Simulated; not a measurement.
# SnAu: debugging inputs

The task, for SnAu: alter the input in ways that users do by mistake, and trace each outcome to its cause.

The COD entry's cell or inner coordinates are ideal or old and differ from later refinements, so a difference from it is no clean test against experiment.

Computed with an electronic-structure code (DFT r2SCAN, scalar-relativistic, plane waves, PAW, unless a step's input says otherwise).

2 further runs of the same task are left out: 1 for a broken database entry, 1 set aside as unsound or not needed. Runs told in other sessions of the task aren't counted.

**The experiment to reproduce.**

Structure determination on bulk crystals gives $a = 4.322$ Å and $c = 5.523$ Å, values quoted from earlier work [1].

Core-level photoemission with Al K$\alpha$ radiation was applied to a layer about 11 nm thick, made by depositing tin on Au(111) at room temperature, with a Au:Sn ratio of 0.9. Line-shape fits place Sn $4d_{5/2}$ at $24.18 \pm 0.05$ eV below the Fermi level, deeper than in tin metal, and Au $4f_{7/2}$ at 84.87 eV; the gold fit also has a second component at lower binding energy [1]. Screening of the core hole lowers such energies relative to a frozen-orbital calculation.

For an interdiffused 5 nm Au/Sn bilayer on Si(100), Sn $3d_{5/2}$ lies at 485.0 eV, which the source reads as a shift of 1.0 eV from metallic tin and as confirming a bimetallic compound [2]. The same value is given for the AuSn and AuSn$_2$ samples, and tin metal is usually placed close to this energy too, so this line alone is weak evidence of alloying and does not identify the phase.

Valence-band photoemission from thick AuSn layers on Au(111), where the substrate signal is almost fully suppressed, shows Au $5d$ peaks at 4.9 and 7 eV below the Fermi level, with a shoulder at 5.9 eV between them [1]. A weaker peak at 1.3 eV, which grows with tin deposition, is assigned with the help of a calculation to hybridised Au $5d$ and Sn $5p$ states [1]. These are maxima of a spectrum weighted by photoemission cross-sections, not energies of single bands.

Sources

[1] "Electronic structure of Au-Sn compounds grown on Au(111)" (2019, arXiv:1911.10002)
[2] "Microstructure and Optical Properties of Nanostructural Thin Films Fabricated through Oxidation of Au–Sn Intermetallic Compounds" (2021, doi:10.3390/ma14144034)

Compared below:

From “Electronic structure of Au-Sn compounds grown on Au(111)”, 2019, arxiv:1911.10002, for a bulk crystal of SnAu: lattice constant a 4.322 Å; lattice constant c 5.523 Å.

The results are compared with them further down.

## (1) Starting point

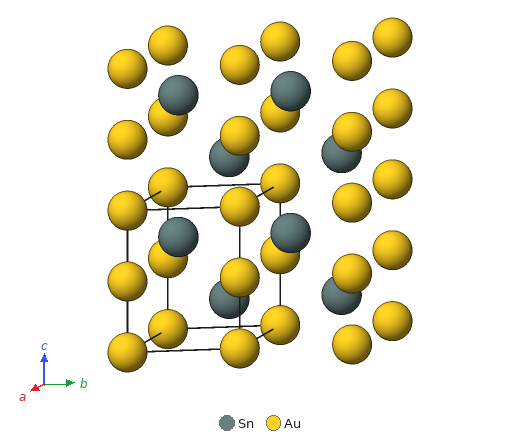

Start, viewed slightly off an axis; tin teal, gold amber. 1×2×2 cells are drawn. Atoms on the faces are drawn again on the opposite ones.

Coordinates:

```cif
data_structure
_symmetry_space_group_name_H-M 'P6_3/mmc'
_symmetry_Int_Tables_number 194
_cell_length_a 4.3140
_cell_length_b 4.3140
_cell_length_c 5.5120
_cell_angle_alpha 90.000
_cell_angle_beta 90.000
_cell_angle_gamma 120.000
_cell_volume 88.84
loop_
_atom_site_label
_atom_site_type_symbol
_atom_site_symmetry_multiplicity
_atom_site_Wyckoff_symbol
_atom_site_fract_x
_atom_site_fract_y
_atom_site_fract_z
_atom_site_occupancy
Sn1 Sn 2 c 0.33333 0.66667 0.25000 1
Au1 Au 2 a 0.00000 0.00000 0.00000 1
```

Source of the structure: the Crystallography Open Database. It is taken as it stands there.

## (2) The base run, which the others are set against

input.yaml reads:

```yaml
crystal:
  lattice:
    - [4.3139984447, 0.0, 0.0]
    - [-2.1569992223, 3.736032245, 0.0]
    - [0.0, 0.0, 5.512]
  atoms:
    - { symbol: Sn, position: [0.3333333333, 0.6666666667, 0.25] }
    - { symbol: Sn, position: [0.6666666667, 0.3333333333, 0.75] }
    - { symbol: Au, position: [0.0, 0.0, 0.0] }
    - { symbol: Au, position: [0.0, 0.0, 0.5] }
basis:
  ecutwfc: 500
kpoints:
  mp_grid: { grid: [12, 12, 8] }
hamiltonian:
  xc: r2scan
scf:
  occupations: { method: gaussian, width: 0.1 }
output:
  forces: true
  stress: true
  eigenvalues: true
  populations: true
```

Its results, from an earlier run: -9601.1953 eV/atom at zero smearing, pressure 3.44 GPa, largest force 0.000 eV/Å, no gap on the mesh, in 6 SCF cycles and 43 s.

Besides its fault, a trial may differ from the base in small things (no populations, a cap on cycles, a coarser mesh, a wider smearing) that keep it short.

## (3) Trial 1: the input is changed

input.yaml reads:

```yaml
crystal:
  lattice:
    - [4.3139984447, 0.0, 0.0]
    - [-2.1569992223, 3.736032245, 0.0]
    - [0.0, 0.0, 5.512]
  atoms:
    - { symbol: Sn, position: [0.3869319927, 0.6675045921, 0.2709902732] }
    - { symbol: Sn, position: [0.6575055579, 0.334628863, 0.7966102136] }
    - { symbol: Au, position: [-0.029070367, -0.0190672348, 0.0382256866] }
    - { symbol: Au, position: [0.0153850556, 0.0154133726, 0.4724475761] }
basis:
  ecutwfc: 500
kpoints:
  mp_grid: { grid: [6, 6, 4] }
hamiltonian:
  xc: r2scan
scf:
  occupations: { method: gaussian, width: 0.1 }
output:
  forces: true
  stress: true
  eigenvalues: true
relax:
  adjacent_minimum: "off"
  f_tol: 0.005
  max_steps: 1
  cell: { stress_tol: 0.05 }
```

Run with:

```sh
$ dft run input.yaml --threads 1 --pin off --max-ram 2560MiB --backend cpu --events-out ev --progress --plain --runs-dir out
```

Output:

```text
Warning: RAYON_NUM_THREADS=1 ignored (pool sized by the plan → 1); use --threads N
Engine: dft, x86_64-unknown-linux-gnu
Pseudopotentials: kind: paw
Pseudopotential: Sn, paw, valence charge 14, recommended cutoff 500 eV (meta_gga), Sn.paw
Pseudopotential: Au, paw, valence charge 19, recommended cutoff 500 eV (meta_gga), Au.paw
Functional definition: r2SCAN
  parameter k0 = 0.174
  parameter k1 = 0.065
  parameter a1 = 4.9479
  exchange = r2scan_x(k0 = k0, k1 = k1, a1 = a1)
  correlation = r2scan_c
Crystal: 4 atoms, lattice volume = 88.838 Å³
Basis set: ecut = 500 eV, 2247 PW (Γ), exchange–correlation on 128×128×180 points (64 copies of the dense FFT grid, shifted against one another)
Bands: 40, of which v1, the nominal top of the filled ones, is band 33 counted from 1 (32 counted from 0)
Symmetry: 1 space group operations
Space group: P1 (ITA 1), of the structure as read, at distance tolerance 4.5e-5 Å
k-points: 76 of 144 (time reversal used)
Non-local potential: Sn, projectors of the file, l = 0: 2, l = 1: 2, l = 2: 2, l = 3: 2
Non-local potential: Au, projectors of the file, l = 0: 3, l = 1: 2, l = 2: 2, l = 3: 1
PAW form: soft (Blöchl's): semilocal exchange-correlation on the pseudo side does not see the compensation charge
PAW frozen core: Sn, regenerated for the run's functional (the file was generated under x = pbe(κ = 0.804, μ = 0.2195149727645171), c = pbe(β = 0.06672455060314922))
PAW frozen core: Au, regenerated for the run's functional (the file was generated under x = pbe(κ = 0.804, μ = 0.2195149727645171), c = pbe(β = 0.06672455060314922))
PAW one-centre angular grid: Sn, 590 points (default); XC on 249 of its mesh's 2787 points in the sphere
PAW one-centre angular grid: Au, 590 points (default); XC on 160 Gauss nodes
Initial density: superposition of atomic densities (neutral atoms: chi_scale 0, normalization atom), corrected by the library's trained network
Initial wavefunctions: pseudopotential atomic-orbital guess
Functional: x = r2scan, c = r2scan; τ floored in thin density (d = 2e-4 eV/Å³)
SCF iter   1: F=—  HF=-38403.530590 eV  |F-HF|=—  |Δ(HF+E_count)|=         —  Δρ=9.36e-3  dr2=9.41e-2  dr2_τ=3.75e-2  ethr=1.77e-3  ⟨swp⟩=7.1  Hψ=12776  notcnv=0  defer=14
preconditioner: auto → LDOS  [metal: Δε(μ)=0.005 eV  Ē_g=16.640 eV  σ=0.100 eV  W_gap=0.03  n_scr=22 (ndim 8)  ℏωp=27.9 eV  f_vac=0.023  D(μ)=1.98/eV (n_scr^D=8)  β→1.0]
SCF iter   2: F=—  HF=-38403.551341 eV  |F-HF|=—  |Δ(HF+E_count)|=   2.08e-2  Δρ=7.00e-3  dr2=3.75e-2  dr2_τ=8.94e-3  ethr=1.43e-4  ⟨swp⟩=2.0  Hψ=6371  notcnv=0  defer=140
SCF iter   3: F=—  HF=-38403.542182 eV  |F-HF|=—  |Δ(HF+E_count)|=   9.16e-3  Δρ=9.88e-4  dr2=1.41e-3  dr2_τ=6.76e-5  ethr=5.68e-5  ⟨swp⟩=2.0  Hψ=5408  notcnv=0  defer=140
SCF iter   4: F=—  HF=-38403.542188 eV  |F-HF|=—  |Δ(HF+E_count)|=   6.15e-6  Δρ=3.08e-4  dr2=1.26e-4  dr2_τ=9.54e-6  ethr=2.13e-6  ⟨swp⟩=2.0  Hψ=4031  notcnv=0  defer=140
SCF iter   5: F=—  HF=-38403.542178 eV  |F-HF|=—  |Δ(HF+E_count)|=   9.73e-6  Δρ=1.25e-4  dr2=1.96e-5  dr2_τ=1.94e-6  ethr=1.92e-7  ⟨swp⟩=2.0  Hψ=4807  notcnv=0  defer=140
SCF iter   6: F=—  HF=-38403.542175 eV  |F-HF|=—  |Δ(HF+E_count)|=   2.57e-6  Δρ=3.92e-5  dr2=1.55e-6  dr2_τ=1.19e-7  ethr=2.97e-8  ⟨swp⟩=2.0  Hψ=4803  notcnv=0  defer=140
SCF iter   7: F=—  HF=-38403.542176 eV  |F-HF|=—  |Δ(HF+E_count)|=   7.59e-7  Δρ=1.11e-5  dr2=1.95e-7  dr2_τ=9.90e-9  ethr=2.34e-9  ⟨swp⟩=2.0  Hψ=4805  notcnv=0  defer=140
SCF iter   8: F=—  HF=-38403.542176 eV  |F-HF|=—  |Δ(HF+E_count)|=   1.02e-7  Δρ=2.99e-6  dr2=1.00e-8  dr2_τ=5.19e-10  ethr=2.95e-10  ⟨swp⟩=2.0  Hψ=4048  notcnv=0  defer=140
SCF iter   9: F=—  HF=-38403.542176 eV  |F-HF|=—  |Δ(HF+E_count)|=   6.24e-9  Δρ=1.04e-6  dr2=1.19e-9  dr2_τ=1.01e-10  ethr=1.52e-11  ⟨swp⟩=2.0  Hψ=4819  notcnv=0  defer=140
SCF iter  10: F=—  HF=-38403.542176 eV  |F-HF|=—  |Δ(HF+E_count)|=  5.38e-10  Δρ=3.50e-7  dr2=8.38e-11  dr2_τ=6.49e-12  ethr=1.81e-12  ⟨swp⟩=2.0  Hψ=4807  notcnv=0  defer=140
SCF iter  11: F=-38403.542176 eV  HF=-38403.542176 eV  |F-HF|=7.28e-12  |Δ(HF+E_count)|=  1.53e-10  Δρ=1.28e-7  dr2=1.44e-11  dr2_τ=1.42e-12  ethr=1.00e-12  ⟨swp⟩=10.3  Hψ=13480  notcnv=0
SCF 1 converged in 11 iterations: F = -38403.542176 eV  dr2 = 1.44e-11
relax step   1: F+E_penalty+E_count = -38403.54217633 eV  Δ(F+E_penalty+E_count) = +0.000e0 eV  max|allowed force component| = 5.873e0 eV/Å  Δτ_max = 0.0000 Å  P = +12.236 GPa  Ω = 88.838 Å³  (11 SCF iters, accepted)
Step failed. What follows is not a result of the run: it is the report of the last solve that finished, which converged after 11 SCF iterations.
Free energy (F): -38403.542176 eV
Harris-Foulkes:  -38403.542176 eV  (|F-HF|=7.28e-12)
Internal energy: -38403.531970 eV  (E = F + TS)
E sigma→0 (E₀):  -38403.537073 eV
Entropy (-TS):   -0.010207 eV (-2.552 meV/atom)
Fermi energy:    14.789179 eV
--- Per-component energies (eV) ---
  E_band       = -794.913828
  E_kinetic    = 1589.979260
  E_local      = -6478.134966  (includes V_loc(G=0)·N_el)
  E_nonlocal   = 82.379465
  E_hartree    = 3131.217753
  E_xc         = -1188.973381
  E_vxc        = -828.935994  (∫ρ·V_xc dr)
  E_paw        = -27781.104954  (= ΣΔE_a)
  E_vpaw       = -1478.921420  (= ΣTr[D̂ρ^β])
  E_aug_tail   = 0.001406  (compensation charges beyond the density's cutoff)
  E_vtau       = 56.283002  (kinetic-family band-sum trace: ∫τ·v_τ [+ j·A + Jᵃ·Aᵃ] dr)
  E_ewald      = -7760.014547
  E_core_change = 1.117992  (= ΣΔE_core)
  E_smearing   = -0.010207  (= −TS)
  E_closure    = 0.000000  (closes the sum)
  Σ components = -38403.542176   (vs F -38403.542176, Δ=0.00e0)
--- Forces (eV/Å), atoms counted from 1 ---
  atom   1  Sn    -2.32554173    -0.68547178     0.36766396
  atom   2  Sn    -0.05141005    -0.21651664    -0.76104016
  atom   3  Au     1.21780218     0.59832244    -5.47993099
  atom   4  Au     1.15915486     0.30367242     5.87330530
  max |Σ_I F_I| component: 6.43e-6 eV/Å
--- Stress (GPa, compression-positive) ---
        8.380846       5.241738      -0.201924
        5.241738       8.101472       0.304085
       -0.201924       0.304085      20.226177
  P = ⅓ Tr σ = 12.2362 GPa (122.362 kbar)
--- Band table (eV; the first three rows and the last of 76) ---
  k-point 0: bands = ["-94.2275", "-93.9585", "-45.2909", "-45.1160", "-45.0169", "-44.8459", "-44.7593", "-44.7187", "-7.9271", "-7.9081", "-7.9049", "-7.8784", "-7.8576", "-7.6915", "-7.6894", "-7.6702", "-7.6689", "-7.6647", "2.9430", "6.9096", "7.1619", "7.6814", "7.8674", "8.3021", "8.4227", "8.7096", "9.4929", "9.5399", "10.5581", "10.7091", "13.5963", "15.2626", "16.0824", "17.3957", "17.9418", "18.2223", "18.4497", "19.3146", "20.5296", "21.7870"]
  k-point 1: bands = ["-94.2275", "-93.9585", "-45.2815", "-45.1158", "-45.0166", "-44.8462", "-44.7647", "-44.7233", "-7.9274", "-7.9082", "-7.9046", "-7.8744", "-7.8569", "-7.6918", "-7.6906", "-7.6727", "-7.6692", "-7.6648", "3.2726", "6.0404", "7.1994", "7.5677", "7.9799", "8.4774", "8.6453", "9.2470", "9.3370", "9.6365", "10.2486", "10.3730", "13.7270", "15.8134", "16.6043", "17.0257", "17.7826", "18.0945", "18.5478", "19.3940", "20.3125", "21.1089"]
  k-point 2: bands = ["-94.2274", "-93.9586", "-45.2718", "-45.1157", "-45.0164", "-44.8466", "-44.7714", "-44.7269", "-7.9277", "-7.9083", "-7.9044", "-7.8703", "-7.8562", "-7.6934", "-7.6910", "-7.6751", "-7.6695", "-7.6646", "3.8824", "4.9371", "7.5850", "7.7072", "8.2171", "8.5922", "8.6689", "9.1217", "9.2024", "9.6859", "9.9761", "10.0242", "14.7924", "15.4202", "16.9121", "17.3370", "17.3664", "17.6698", "19.1681", "19.8258", "20.0611", "20.5700"]
  k-point 75: bands = ["-94.2274", "-93.9586", "-45.2717", "-45.1159", "-45.0170", "-44.8468", "-44.7716", "-44.7274", "-7.9228", "-7.9062", "-7.8982", "-7.8730", "-7.8511", "-7.6959", "-7.6846", "-7.6774", "-7.6633", "-7.6562", "5.1343", "6.2491", "7.4817", "7.6621", "7.8252", "8.3682", "9.1237", "9.4091", "9.6032", "9.8582", "9.9193", "10.0639", "10.2259", "11.3163", "14.8069", "15.5974", "16.5724", "16.6454", "19.1862", "19.9387", "22.3262", "23.0078"]
End of that report.
Error: variable-cell relaxation did not converge after 1 steps: max|allowed force component| = 5.87e0 eV/Å (threshold 5.0e-3), largest principal stress residual = 2.02e1 GPa on the free part of the cell (threshold 5.0e-2). Raise `relax.max_steps` over both its present limit and 1, loosen the thresholds, or start from a cell closer to the target (`relax.cell.p_target` or `relax.cell.sigma_target`). Where this run's directory can be resumed (`checkpoint.write`), a resume goes on for up to `relax.max_steps` more
```

It took 74 s on 1 thread of Intel Xeon Platinum 8259CL at 2.50GHz (Skylake/Cascade Lake), shared host; peak memory 0.7 GiB.

**Diagnosis.** The run ended without meeting its threshold. The fault is a relaxation cut at too few steps. Forces or stress still stood over their tolerances at the last step allowed. The cure is more steps.

[end of part 1 of 3]
